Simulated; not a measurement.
# The band structure of NaC

NaC in the orthorhombic space group Immm; a = 4.174 Å, b = 5.431 Å and c = 6.371 Å. The plot shows bands computed with PBEsol (a plane-wave cutoff of 1197 eV and 8 × 8 × 8 k-points). Dots are the computed points. Zero is the top of the valence band.

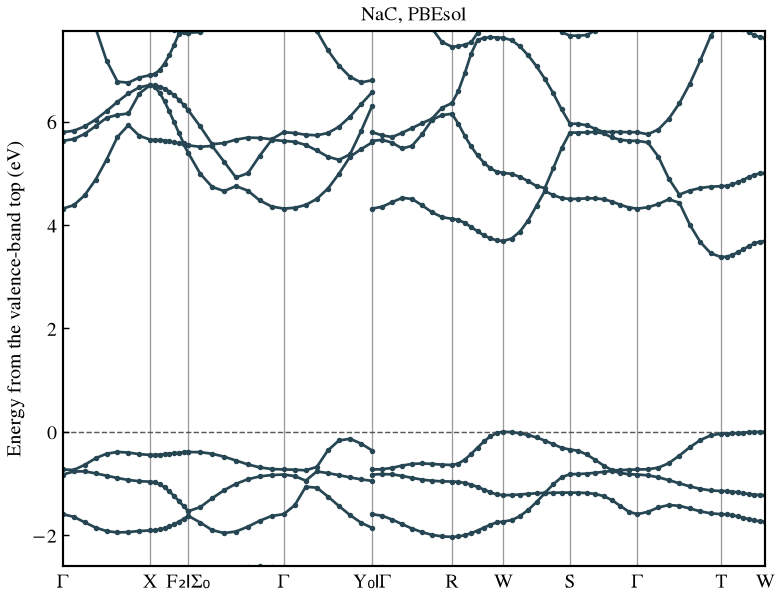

On the lines shown, the highest filled state is at W, the lowest empty one at T. That makes an indirect gap of 3.38 eV. Vertical transitions start at 3.42 eV, at T. The uppermost set of filled bands, three in number, spans 2.0 eV on these lines. Gaps from PBEsol tend to fall short of measured ones, often by a third or more.

| point | highest filled (eV) | lowest empty (eV) | difference (eV) |
| --- | --- | --- | --- |
| Γ | −0.73 | 4.32 | 5.05 |
| X | −0.45 | 5.65 | 6.10 |
| F₂ | −0.39 | 5.39 | 5.79 |
| Σ₀ | −0.39 | 5.39 | 5.79 |
| Y₀ | −0.36 | 5.60 | 5.96 |
| R | −0.64 | 4.12 | 4.76 |
| W | 0.00 | 3.69 | 3.69 |
| S | −0.34 | 4.50 | 4.85 |
| T | −0.04 | 3.38 | 3.42 |

What the underlying runs cost (PBEsol, NaC, 4 atoms, k-mesh 8×8×8, cutoff 1197.3 eV), all on 2 threads of Arm Neoverse V2, shared host:

| run | dense mesh | wall time |
| --- | --- | --- |
| SCF | – | 11 s |
| SCF, dense-mesh levels and bands, from a saved state | 12×12×12 | 35 s |
